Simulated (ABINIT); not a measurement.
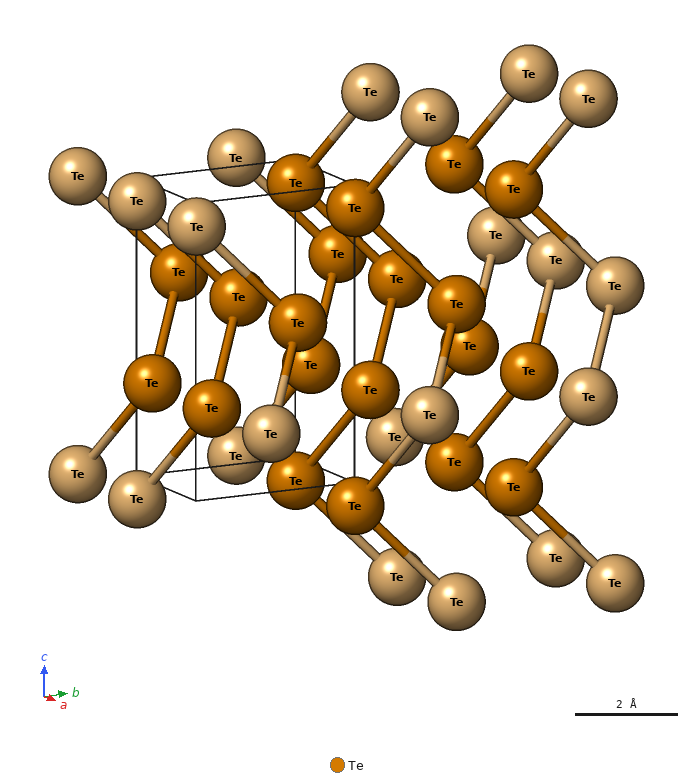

Figure 1. The input geometry (ball-and-stick view of the cell of the calculation, repeated 2 × 2 × 1, seen slightly off an axis; neighbours outside the cell are drawn fainter). An atom can appear more than once, as a periodic image. Near neighbours in the periodic cell (some may lie outside the picture): Te has 2 Te at 2.86 Å.

## Dielectric calculation of Te (part 1 of 3)

System: Te (P3₁21, 3 atoms in the cell).
Method: Kohn-Sham DFT of a periodic cell, LDA, PseudoDojo NC SR LDA v0.4.1 standard, no spin polarisation (ABINIT 10.8.3).

The structure derives from an entry of the Crystallography Open Database.

Output
```
.Version 10.8.3 of ABINIT
 DATASET    1 : space group P3_1 2 1 (#152); Bravais hP (primitive hexag.)
================================================================================
 Values of the parameters that define the memory need for DATASET  1.
     intxc =       0    ionmov =       0      iscf =       7    lmnmax =       6
     lnmax =       6     mgfft =      60  mpssoang =       3    mqgrid =    3001
     natom =       3  nloc_mem =       1    nspden =       1   nspinor =       1
    nsppol =       1      nsym =       6    n1xccc =    2501    ntypat =       1
    occopt =       1   xclevel =       1
       mpw =        6816          nfft =      138240          nkpt =          10
================================================================================
================================================================================

 DATASET    2 : space group P3_1 2 1 (#152); Bravais hP (primitive hexag.)
================================================================================
 Values of the parameters that define the memory need for DATASET  2 (RF).
     intxc =       0      iscf =      -3    lmnmax =       6     lnmax =       6
     mgfft =      60  mpssoang =       3    mqgrid =    3001     natom =       3
  nloc_mem =       1    nspden =       1   nspinor =       1    nsppol =       1
      nsym =       6    n1xccc =    2501    ntypat =       1    occopt =       1
   xclevel =       1
      nfft =      138240          nkpt =          32
================================================================================
================================================================================

 DATASET    3 : space group P3_1 2 1 (#152); Bravais hP (primitive hexag.)
================================================================================
 Values of the parameters that define the memory need for DATASET  3 (RF).
     intxc =       0      iscf =       7    lmnmax =       6     lnmax =       6
     mgfft =      60  mpssoang =       3    mqgrid =    3001     natom =       3
  nloc_mem =       1    nspden =       1   nspinor =       1    nsppol =       1
      nsym =       6    n1xccc =    2501    ntypat =       1    occopt =       1
   xclevel =       1
      nfft =      138240          nkpt =          32
================================================================================
================================================================================

--------------------------------------------------------------------------------
------------- Echo of variables that govern the present computation ------------
--------------------------------------------------------------------------------
 -outvars: echo values of preprocessed input variables --------
            acell      1.0000000000E+00  1.0000000000E+00  1.0000000000E+00 Bohr
              amu      1.27600000E+02
           diemac      6.00000000E+00
             ecut      3.50000000E+01 Hartree
           getddk1          0
           getddk2          0
           getddk3          2
           getwfk1          0
           getwfk2          1
           getwfk3          1
             iscf1          7
             iscf2         -3
             iscf3          7
              ixc           7
           jdtset        1    2    3
           kptopt1          1
           kptopt2          2
           kptopt3          2
         kptrlatt        4    0    0      0    4    0      0    0    4
          kptrlen      3.36673606E+01
            natom           3
            nband1         24
            nband2         24
            nband3         24
           ndtset           3
            ngfft          48      48      60
             nkpt1         10
             nkpt2         32
             nkpt3         32
             nqpt1          0
             nqpt2          1
             nqpt3          1
            nstep          80
             nsym           6
           ntypat           1
        optdriver1          0
        optdriver2          1
        optdriver3          1
           prtden           0
        prtebands           0
           prteig           0
            prtwf1          1
            prtwf2          1
            prtwf3          0
           rfelfd1          0
           rfelfd2          2
           rfelfd3          3
            rprim      8.4168401591E+00  0.0000000000E+00  0.0000000000E+00
                      -4.2084200795E+00  7.2891973974E+00  0.0000000000E+00
                       0.0000000000E+00  0.0000000000E+00  1.1194737562E+01
           shiftk      0.00000000E+00  0.00000000E+00  5.00000000E-01
          spgroup         152
           tolvrs1     1.00000000E-15
           tolvrs2     0.00000000E+00
           tolvrs3     1.00000000E-08
           tolwfr1     0.00000000E+00
           tolwfr2     1.00000000E-18
           tolwfr3     0.00000000E+00
            typat      1  1  1
           xangst      1.6279369989E+00  2.8196695936E+00  0.0000000000E+00
                      -5.9906299959E-01  1.0376075522E+00  3.9493333307E+00
                       1.1981259992E+00  0.0000000000E+00  1.9746666653E+00
            xcart      3.0763550782E+00  5.3284032975E+00  0.0000000000E+00
                      -1.1320650014E+00  1.9607940999E+00  7.4631583749E+00
                       2.2641300028E+00  0.0000000000E+00  3.7315791874E+00
             xred      7.3100000000E-01  7.3100000000E-01  0.0000000000E+00
                       2.6672789699E-18  2.6900000000E-01  6.6666666667E-01
                       2.6900000000E-01  0.0000000000E+00  3.3333333333E-01
            znucl       52.00000

================================================================================

 chkinp: Checking input parameters for consistency, jdtset=   1.

 chkinp: Checking input parameters for consistency, jdtset=   2.

 chkinp: Checking input parameters for consistency, jdtset=   3.

================================================================================
== DATASET  1 ==================================================================

--- !DatasetInfo
iteration_state: {dtset: 1, }
dimensions: {natom: 3, nkpt: 10, mband: 24, nsppol: 1, nspinor: 1, nspden: 1, mpw: 6816, }
cutoff_energies: {ecut:  35.0, pawecutdg:  -1.0, }
electrons: {nelect:   4.80000000E+01, charge:   0.00000000E+00, occopt:   1.00000000E+00, tsmear:   1.00000000E-02, }
meta: {optdriver: 0, ionmov: 0, optcell: 0, iscf: 7, paral_kgb: 0, }
...

 Exchange-correlation functional for the present dataset will be:
  LDA: Perdew-Wang 92 LSD fit to Ceperley-Alder data - ixc=7
  J.P.Perdew and Y.Wang, PRB 45, 13244 (1992)

 Real(R)+Recip(G) space primitive vectors, cartesian coordinates (Bohr,Bohr^-1):
 R(1)=  8.4168402  0.0000000  0.0000000  G(1)=  0.1188094  0.0685947  0.0000000
 R(2)= -4.2084201  7.2891974  0.0000000  G(2)=  0.0000000  0.1371893  0.0000000
 R(3)=  0.0000000  0.0000000 11.1947376  G(3)=  0.0000000  0.0000000  0.0893277
 Unit cell volume ucvol=  6.8681964E+02 bohr^3
 Angles (23,13,12)=  9.00000000E+01  9.00000000E+01  1.20000000E+02 degrees

 getcut: wavevector=  0.0000  0.0000  0.0000  ngfft=  48  48  60
         ecut(hartree)=     35.000   => boxcut(ratio)=   2.01251

--- Pseudopotential description ------------------------------------------------
- pspini: atom type   1  psp file is ./Te.upf
  52.00000  16.00000  180309                  znucl, zion, pspdat
12 -1012 2 -1 1278                            pspcod,pspxc,lmax,lloc,mmax
     nproj     2     2     2

   5.20634819E+03                                ecore*ucvol(ha*bohr**3)
--------------------------------------------------------------------------------

================================================================================

--- !BeginCycle
iteration_state: {dtset: 1, }
solver: {iscf: 7, nstep: 80, nline: 4, wfoptalg: 0, }
tolerances: {tolvrs: 1.00E-15, }
...

     iter   Etot(hartree)      deltaE(h)  residm     vres2
 ETOT  1  -311.92521929707    -3.119E+02 1.150E+00 1.427E+01
 ETOT  2  -313.88738910255    -1.962E+00 5.495E-02 1.598E+01
 ETOT  3  -313.89236425180    -4.975E-03 2.405E-04 2.440E+00
 ETOT  4  -313.89295711448    -5.929E-04 3.824E-05 2.507E-01
 ETOT  5  -313.89302133968    -6.423E-05 4.151E-06 1.575E-02
 ETOT  6  -313.89302558757    -4.248E-06 3.942E-07 8.381E-04
 ETOT  7  -313.89302588568    -2.981E-07 9.732E-08 1.574E-06
 ETOT  8  -313.89302590016    -1.448E-08 6.595E-09 1.706E-07
 ETOT  9  -313.89302590205    -1.889E-09 1.638E-09 4.748E-08
 ETOT 10  -313.89302590230    -2.554E-10 1.148E-10 9.605E-09
 ETOT 11  -313.89302590233    -2.967E-11 2.706E-11 2.325E-10
 ETOT 12  -313.89302590234    -9.493E-12 2.039E-12 2.971E-11
 ETOT 13  -313.89302590234     4.889E-12 4.699E-13 1.756E-11
 ETOT 14  -313.89302590234    -1.876E-12 3.343E-14 2.781E-12
 ETOT 15  -313.89302590234    -1.478E-12 9.181E-15 3.418E-13
 ETOT 16  -313.89302590233     7.390E-12 5.467E-16 4.471E-15
 ETOT 17  -313.89302590234    -6.651E-12 1.581E-16 1.167E-15
 ETOT 18  -313.89302590233     5.343E-12 9.321E-18 2.778E-17

 At SCF step   18       vres2   =  2.78E-17 < tolvrs=  1.00E-15 =>converged.

 Cartesian components of stress tensor (hartree/bohr^3)
  sigma(1 1)=  7.09606555E-05  sigma(3 2)=  0.00000000E+00
  sigma(2 2)=  7.09606555E-05  sigma(3 1)=  0.00000000E+00
  sigma(3 3)=  6.83853773E-05  sigma(2 1)= -7.61928798E-14

--- !ResultsGS
iteration_state: {dtset: 1, }
comment   : Summary of ground state results
lattice_vectors:
- [  8.4168402,   0.0000000,   0.0000000, ]
- [ -4.2084201,   7.2891974,   0.0000000, ]
- [  0.0000000,   0.0000000,  11.1947376, ]
lattice_lengths: [   8.41684,    8.41684,   11.19474, ]
lattice_angles: [ 90.000,  90.000, 120.000, ] # degrees, (23, 13, 12)
lattice_volume:   6.8681964E+02
convergence: {deltae:  5.343E-12, res2:  2.778E-17, residm:  9.321E-18, diffor: null, }
etotal    :  -3.13893026E+02
entropy   :   0.00000000E+00
fermie    :   1.51829652E-01
cartesian_stress_tensor: # hartree/bohr^3
- [  7.09606555E-05,  -7.61928798E-14,   0.00000000E+00, ]
- [ -7.61928798E-14,   7.09606555E-05,   0.00000000E+00, ]
- [  0.00000000E+00,   0.00000000E+00,   6.83853773E-05, ]
pressure_GPa:  -2.0625E+00
xred      :
- [  7.3100E-01,   7.3100E-01,   0.0000E+00, Te]
- [  2.6673E-18,   2.6900E-01,   6.6667E-01, Te]
- [  2.6900E-01,   0.0000E+00,   3.3333E-01, Te]
cartesian_forces: # hartree/bohr
- [ -1.21589965E-03,  -2.10599996E-03,  -8.01759222E-30, ]
- [ -1.21589965E-03,   2.10599996E-03,  -8.01759222E-30, ]
- [  2.43179929E-03,  -1.66806444E-14,   1.60351844E-29, ]
force_length_stats: {min:   2.43179929E-03, max:   2.43179929E-03, mean:   2.43179929E-03, }
...

 Integrated electronic density in atomic spheres:
 ------------------------------------------------
 Atom  Sphere_radius  Integrated_density
    1        2.00000         11.92035096
    2        2.00000         11.92035096
    3        2.00000         11.92035096
================================================================================

 ----iterations are completed or convergence reached----

 Mean square residual over all n,k,spin=   40.130E-21; max=  93.208E-19
 reduced coordinates (array xred) for    3 atoms
       0.731000000000      0.731000000000      0.000000000000
       0.000000000000      0.269000000000      0.666666666667
       0.269000000000      0.000000000000      0.333333333333
 rms dE/dt=  1.1817E-02; max dE/dt=  1.0234E-02; dE/dt below (all hartree)
    1       0.010234032975      0.010234032975      0.000000000000
    2       0.010234032975     -0.020468065949      0.000000000000
    3      -0.020468065949      0.010234032975     -0.000000000000

 cartesian coordinates (angstrom) at end:
    1      1.62793699891818     2.81966959362418     0.00000000000000
    2     -0.59906299958767     1.03760755223653     3.94933333066004
    3      1.19812599918957     0.00000000000000     1.97466666533002

 cartesian forces (hartree/bohr) at end:
    1     -0.00121589964656    -0.00210599996473    -0.00000000000000
    2     -0.00121589964656     0.00210599996475    -0.00000000000000
    3      0.00243179929312    -0.00000000000002     0.00000000000000
 frms,max,avg= 1.4040000E-03 2.4317993E-03   0.000E+00  0.000E+00  0.000E+00 h/b
```
